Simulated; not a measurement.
# Which axis? Three views of CO₂

CO₂, tetragonal, space group I4̄2d (No. 122), with a = 3.918 Å and c = 5.936 Å. The picture shows the structure after relaxing cell and atoms with PBEsol.

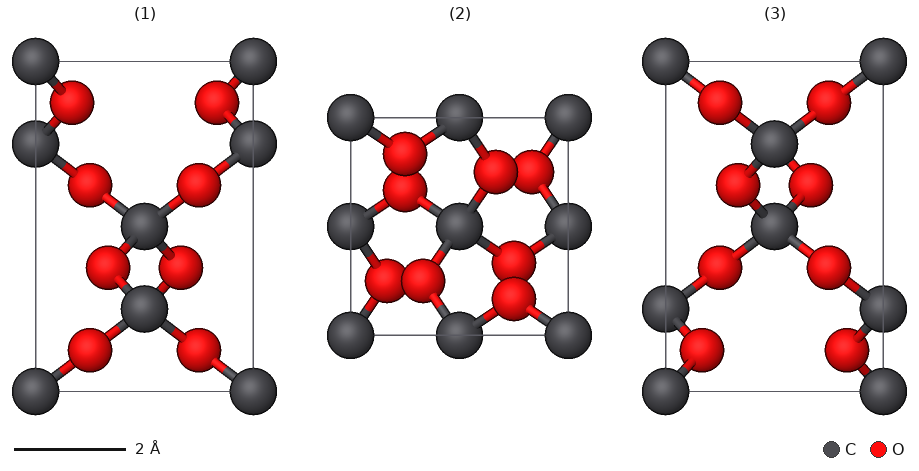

## Read from the plot

1. Which panel looks down c?

## Answers

1. Panel (2). Down c the outline of a tetragonal cell is a square, 3.92 Å on a side. The other two show rectangles of 3.92 by 5.94 Å.

Run time: 6 s on 8 threads of Intel Xeon Platinum 8259CL at 2.50GHz (Skylake/Cascade Lake), shared host (cell relaxation, PBEsol, CO2, 6 atoms, k-mesh 8×8×8, cutoff 420 eV).
